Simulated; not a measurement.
# EuS (Fm-3m): the cell at rest, part 2 of 2

Wanted: the relaxed cell of EuS (Fm-3m).

DFT PBEsol+U, scalar-relativistic, plane waves, PAW.

So far. Step 5 (The orders compared): The start carried on is the ferromagnetic one. Step 6 (Probe on a coarse mesh): The coarse mesh shows a gap of 0.57 eV and a pressure of -2.1 GPa.

The database entry behind the starting cell differs from later determinations by our own check (0.1 to 0.3 % short, probably kX units), so it need not match the best structure at ambient conditions.

**7. Bringing the structure to rest**

Harmonic phonons are second derivatives at a point where the forces vanish, and they are wanted at zero stress, so atoms and cell are relaxed first.

File input.yaml:

```yaml
crystal:
  lattice:
    - [0.0, 2.9785, 2.9785]
    - [2.9785, 0.0, 2.9785]
    - [2.9785, 2.9785, 0.0]
  atoms:
    - { symbol: Eu, position: [0.0, 0.0, 0.0], spin: 7.55 }
    - { symbol: S, position: [0.5, 0.5, 0.5] }
kpoints:
  mp_grid: { grid: [10, 10, 10] }
hamiltonian:
  xc: pbesol
  hubbard: { sites: [{ species: Eu, l: f, u_eff: 6.0 }] }
scf:
  occupations: { method: gaussian, width: 0.02 }
output:
  forces: true
  stress: true
  eigenvalues: true
  populations: true
magnetization:
  spin_polarized: true
relax:
  adjacent_minimum: "off"
  f_tol: 0.005
  max_steps: 80
  cell: { stress_tol: 0.05 }
```

Started as:

```bash
dft run input.yaml --threads 4 --pin off --max-ram 14336MiB --backend cpu --events-out ev --progress --plain --runs-dir out
```

Numbers of over 12 decimals in the logs are rounded to 6 here.

What it wrote:

```text
Warning: this run starts from the given moments with a Hubbard term on the open 4f shell of Eu (site 0, from 0). Moments do not say which orbitals of that shell are filled, and this run does not search for that, so it can stay in a state far above the lowest one. Run a single point of this input first, which does where it tells open_shell_order_search, and continue from it (checkpoint.read)
[...]
Crystal: 2 atoms, lattice volume = 52.847 Å³
Basis set: ecut = 420 eV, 1037 PW (Γ), exchange–correlation on 60×60×60 points (8 copies of the dense FFT grid, shifted against one another)
Bands: 20, of which v1, the nominal top of the filled ones, is band 12 counted from 1 (11 counted from 0)
Symmetry: 48 space group operations
[...]
k-points: 47 of 1000
[...]
Starting moments: Σ|m| = 7.55 μB on 1 of 2 sites
[...]
SCF iter   1: F=—  HF=-9551.624863 eV  |F-HF|=—  |Δ(HF+E_count)|=         —  Δρ=2.69e-1 (↑2.69e-1 ↓2.01e-1)  dr2=2.76e0  dr2_m=2.66e1  M=7.000 μB ∫|m|=7.300 μB  β_m=1.00  ethr=3.10e-3  ⟨swp⟩=6.0  Hψ=9604  notcnv=0
[...]
SCF iter  12: F=-9553.428615 eV  HF=-9553.428615 eV  |F-HF|=3.49e-9  |Δ(HF+E_count)|=   1.43e-7  Δρ=2.47e-6 (↑2.47e-6 ↓1.74e-6)  dr2=4.89e-10  dr2_m=1.84e-9  M=7.000 μB ∫|m|=7.142 μB  ethr=1.34e-10  ⟨swp⟩=5.4  Hψ=6663  notcnv=0
SCF 1 converged in 12 iterations: F = -9553.428615 eV  dr2 = 4.89e-10
[...]
relax step   1: F+E_penalty+E_count = -9553.42861470 eV  Δ(F+E_penalty+E_count) = +0.000e0 eV  max|allowed force component| = 5.999e-30 eV/Å  Δτ_max = 0.0000 Å  P = -2.119 GPa  Ω = 52.847 Å³  (12 SCF iters, dr2 threshold 1.00e-7 eV, accepted)
Crystal: 2 atoms, lattice volume = 49.822 Å³
Basis set: ecut = 420 eV, 941 PW (Γ), exchange–correlation on 60×60×60 points (8 copies of the dense FFT grid, shifted against one another)
[...]
Starting moments: Σ|m| = 7.55 μB on 1 of 2 sites; this step starts from the density that it was given
[...]
SCF iter   7: F=-9553.442402 eV  HF=-9553.442402 eV  |F-HF|=2.14e-9  |Δ(HF+E_count)|=   1.05e-7  Δρ=8.52e-6 (↑8.52e-6 ↓3.75e-6)  dr2=1.85e-8  dr2_m=1.43e-8  M=7.000 μB ∫|m|=7.145 μB  ethr=4.27e-10  ⟨swp⟩=5.0  Hψ=6371  notcnv=0
the search or the solves at the SCF's close seem to have found levels that the self-consistency loop had missed (the run counts 1). By its estimate they hold under 1e-12 electrons; where the run keeps them, the occupations were computed again with them
SCF 2 converged in 7 iterations: F = -9553.442402 eV  dr2 = 1.85e-8
[...]
relax step   2: F+E_penalty+E_count = -9553.44240191 eV  Δ(F+E_penalty+E_count) = -1.379e-2 eV  max|allowed force component| = 2.367e-30 eV/Å  Δτ_max = 0.0000 Å  P = +0.967 GPa  Ω = 49.822 Å³  energy of the carried Pulay correction = +1.419e-3 eV  (7 SCF iters, dr2 threshold 2.00e-7 eV, accepted)
Crystal: 2 atoms, lattice volume = 50.732 Å³
Basis set: ecut = 420 eV, 965 PW (Γ), exchange–correlation on 60×60×60 points (8 copies of the dense FFT grid, shifted against one another)
[...]
SCF iter   6: F=-9553.444484 eV  HF=-9553.444484 eV  |F-HF|=5.96e-9  |Δ(HF+E_count)|=   2.76e-7  Δρ=5.62e-6 (↑5.62e-6 ↓5.12e-6)  dr2=8.85e-9  dr2_m=1.15e-8  M=7.000 μB ∫|m|=7.144 μB  ethr=8.70e-10  ⟨swp⟩=6.5  Hψ=8591  notcnv=0
SCF 3 converged in 6 iterations: F = -9553.444484 eV  dr2 = 8.85e-9
relax step   3: F+E_penalty+E_count = -9553.44448362 eV  Δ(F+E_penalty+E_count) = -2.082e-3 eV  max|allowed force component| = 1.039e-29 eV/Å  Δτ_max = 0.0000 Å  P = -0.062 GPa  Ω = 50.732 Å³  energy of the carried Pulay correction = +9.777e-4 eV  (6 SCF iters, dr2 threshold 2.00e-7 eV, accepted)
[...]
relax step   4: F+E_penalty+E_count = -9553.44452155 eV  Δ(F+E_penalty+E_count) = -3.793e-5 eV  max|allowed force component| = 2.580e-30 eV/Å  Δτ_max = 0.0000 Å  P = -0.003 GPa  Ω = 50.676 Å³  energy of the carried Pulay correction = +1.004e-3 eV  (5 SCF iters, dr2 threshold 9.53e-9 eV, accepted)
[...]
SCF iter   6: F=-9553.443547 eV  HF=-9553.443547 eV  |F-HF|=9.09e-12  |Δ(HF+E_count)|=  3.24e-10  Δρ=2.20e-7 (↑2.12e-7 ↓2.20e-7)  dr2=1.34e-11  dr2_m=1.06e-11  M=7.000 μB ∫|m|=7.144 μB  ethr=1.00e-12  ⟨swp⟩=5.0  Hψ=8952  notcnv=0
SCF 5 converged in 6 iterations: F = -9553.443547 eV  dr2 = 1.34e-11
relax step   5: F+E_penalty+E_count = -9553.44354670 eV  Δ(F+E_penalty+E_count) = +9.749e-4 eV  max|allowed force component| = 2.235e-30 eV/Å  Δτ_max = 0.0000 Å  P = -0.009 GPa  Ω = 50.676 Å³  stress off target by 8.59e-3 GPa  SCF on the basis re-selected at this cell (its energy is not comparable with the rows above)  (6 SCF iters)
basis re-selected at this cell: Δ(F+E_penalty+E_count) = +9.749e-4 eV, ΔP = -0.006 GPa vs the last step (what re-selecting the basis moved, of the pressure what is left beyond the Pulay correction that the steps carried, after the strain that the cell walked since its last selection, with what the two solves' SCF thresholds leave and, on support functions, any second-order correction that the steps lacked; it is no m [...]
SCF converged after 6 iterations
Magnetization: 7.0000 μB (15.0000 up, 8.0000 down)
Absolute magnetization: 7.1441 μB (∫|ρ↑−ρ↓|, with the PAW one-centre terms)
[...]
Per-site moments (μB) at R_I (Å): [(6.843827, 1.211570), (-0.067882, 1.211570)]
Free energy (F): -9553.443547 eV
[...]
Internal energy: -9553.443547 eV  (E = F + TS)
E sigma→0 (E₀):  -9553.443547 eV
Fermi energy:    9.645115 eV
[...]
--- Stress (GPa, compression-positive) ---
       -0.008592      -0.000000      -0.000000
       -0.000000      -0.008592      -0.000000
       -0.000000      -0.000000      -0.008592
  P = ⅓ Tr σ = -0.0086 GPa (-0.086 kbar)
--- Band table (eV; the first three rows and the last of 94) ---
  k-point 0 ↑: bands = [... 8 lower, 8.1849, 8.4162, 8.4162, 8.4162, 9.4723, 9.4723, 9.4723, 11.7592, ... 4 higher]
  k-point 1 ↑: bands = [... 8 lower, 8.1933, 8.3975, 8.3975, 8.4167, 9.1570, 9.2610, 9.2610, 11.8837, ... 4 higher]
  k-point 2 ↑: bands = [... 8 lower, 8.2137, 8.3526, 8.3526, 8.4182, 8.7522, 8.8758, 8.8758, 12.0775, ... 4 higher]
  k-point 46 ↓: bands = [... 8 lower, 12.2700, 13.9923, 15.1901, 15.9911, 17.1033, 18.1161, 18.5981, 18.7160, ... 4 higher]
Occupation matrices written to <dir>
--- Relaxed structure (4 steps of the walk, 4 accepted, 1 SCFs on fresh bases) ---
  F+E_penalty+E_count = -9553.44354670 eV   max|allowed force component| = 2.235e-30 eV/Å   (the final SCF, on the basis selected at the relaxed cell)
  cell:  # Å, volume = 50.6761 Å³
    - [0, 2.937139, 2.937139]
    - [2.937139, 0, 2.937139]
    - [2.937139, 2.937139, 0]
  atoms:
    - { symbol: Eu, position: [0, 0, 0] }
    - { symbol: S, position: [0.5, 0.5, 0.5] }
--- Löwdin populations: 2 sites ---
  site symbol       q [e]    m [muB]
     0     Eu     16.7568     7.0876
     1      S      6.2128    -0.0953
  spilling = 0.001322 (of n_electrons = 23.000000)
```

Wall time 5.5 s (4 threads of Intel Xeon 6975P-C (Granite Rapids), shared host); peak memory 0.55 GiB; 19 s of CPU time.

Relaxation path:

| step | energy less that of the first step (eV) | largest force component (eV/Å) | pressure (GPa) | volume (Å³) |
| --- | --- | --- | --- | --- |
| 1 | 0.0000 | 0.0000 | -2.12 | 52.85 |
| 2 | -0.0138 | 0.0000 | 0.97 | 49.82 |
| 3 | -0.0159 | 0.0000 | -0.06 | 50.73 |
| 4 | -0.0159 | 0.0000 | 0.00 | 50.68 |
| 5* | -0.0149 | 0.0000 | -0.01 | 50.68 |

Relaxation steps marked * repeat the geometry before them on a plane-wave basis chosen anew for their cell, so energy and pressure can jump there.

The run keeps the 48 symmetry operations that it works with, so distortions that break them were not tested.

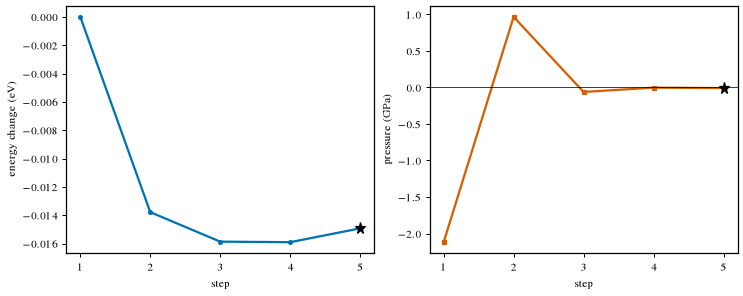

Energy and pressure along the relaxation. Stars mark steps on a basis chosen anew.

| conventional cell, symmetrised | before | after | change |
| --- | --- | --- | --- |
| a (Å) | 5.957 | 5.874 | -1.4 % |
| b (Å) | 5.957 | 5.874 | -1.4 % |
| c (Å) | 5.957 | 5.874 | -1.4 % |
| volume (Å³/atom) | 26.42 | 25.34 | -4.1 % |

The relaxed structure:

```cif
data_structure
_symmetry_space_group_name_H-M 'P 1'
_symmetry_Int_Tables_number 1
_cell_length_a 4.1537
_cell_length_b 4.1537
_cell_length_c 4.1537
_cell_angle_alpha 60.000
_cell_angle_beta 60.000
_cell_angle_gamma 60.000
_cell_volume 50.68
loop_
_atom_site_label
_atom_site_type_symbol
_atom_site_fract_x
_atom_site_fract_y
_atom_site_fract_z
_atom_site_occupancy
Eu1 Eu 0.00000 0.00000 0.00000 1
S2 S 0.50000 0.50000 0.50000 1
```

Numbers from this step:

| Quantity | Value |
| --- | --- |
| absolute magnetization | 7.144 μB |
| site moments | 6.844, -0.06788 μB |
| pressure | -0.008592 GPa |
| gap on the k-mesh | 0.3456 eV |
| volume per atom | 25.34 Å³ |
| gap by spin | 0.3456, 2.176 eV |
| direct gap on mesh | 0.7804 eV |

In this step the volume went from 26.42 to 25.34 Å³/atom.

**8. Tight relaxation**

Phonons need a cell at rest on their own settings, so the relaxation is repeated with tight tolerances on forces and stress, using the mesh and the filling of the phonon run that follows.

input.yaml, the sections that differ from step 7:

```yaml
crystal:
  lattice:
    - [0.0, 2.9371390155, 2.9371390155]
    - [2.9371390155, 0.0, 2.9371390155]
    - [2.9371390155, 2.9371390155, 0.0]
  atoms:
    - { symbol: Eu, position: [0.0, 0.0, 0.0], spin: 7.53 }
    - { symbol: S, position: [0.5, 0.5, 0.5] }
kpoints:
  mp_grid: { grid: [12, 12, 12] }
relax:
  adjacent_minimum: "off"
  f_tol: 0.001
  max_steps: 60
  cell: { stress_tol: 0.01 }
# hamiltonian, scf, output, magnetization: as in step 7
```

What it wrote:

```text
[...]
Crystal: 2 atoms, lattice volume = 50.676 Å³
Basis set: ecut = 420 eV, 965 PW (Γ), exchange–correlation on 60×60×60 points (8 copies of the dense FFT grid, shifted against one another)
Bands: 20, of which v1, the nominal top of the filled ones, is band 12 counted from 1 (11 counted from 0)
Symmetry: 48 space group operations
[...]
cell:  # Å, volume = 50.6605 Å³
    - [0, 2.936837, 2.936837]
    - [2.936837, 0, 2.936837]
    - [2.936837, 2.936837, 0]
  atoms:
    - { symbol: Eu, position: [0, 0, 0] }
    - { symbol: S, position: [0.5, 0.5, 0.5] }
--- Löwdin populations: 2 sites ---
  site symbol       q [e]    m [muB]
     0     Eu     16.7573     7.0877
     1      S      6.2123    -0.0954
  spilling = 0.001322 (of n_electrons = 23.000000)
[key lines of the parts left out:]
SCF converged after 4 iterations
Magnetization: 7.0000 μB (15.0000 up, 8.0000 down)
Free energy (F): -9553.443595 eV
Fermi energy:    9.648767 eV
P = ⅓ Tr σ = 0.0055 GPa (0.055 kbar)
```

The job ended after 6 s (4 threads; peak memory 0.59 GiB).

Little changed from the start: no atom moved by 0.005 Å and no cell edge by 0.1 %.

Numbers from this step:

| Item | Value |
| --- | --- |
| site moments | 6.844, -0.06796 μB |
| pressure | 0.005545 GPa |
| gap on the k-mesh | 0.3439 eV |
| volume per atom | 25.33 Å³ |
| gap by spin | 0.3439, 2.175 eV |
| direct gap on mesh | 0.7789 eV |

The forces vanish by symmetry and the pressure is 0.006 GPa, within the tolerances set. The cell now holds 25.33 Å³/atom.

**9. Outcome**

```json
{
  "space group after relaxation (within 0.01 Å)": "Fm-3m",
  "lattice constant a": "5.874 Å",
  "lattice constant b": "5.874 Å",
  "lattice constant c": "5.874 Å",
  "volume per atom": "25.3 Å³",
  "gap on the k-mesh": "0.344 eV"
}
```

What this shows: The forces vanish by symmetry and the pressure is 0.006 GPa, within the tolerances set. The cell now holds 25.33 Å³/atom. The relaxation keeps the symmetry of its start, so it says nothing on stability against lower symmetry. The magnetic state is the one that the run reached from its starting moments; a lower one was not ruled out. Spin-orbit coupling is left out, which can matter for the heavy elements here.

[Logs are printed without paths, hosts, clocks, repeated set-up lines and the standing remarks that a program may print on its own settings, such as how far it seeks lower states.]

[Hosts, paths, dates, database ids (printed as entryN), source tags and the programs' standing remarks are cut or masked in the printed files.]
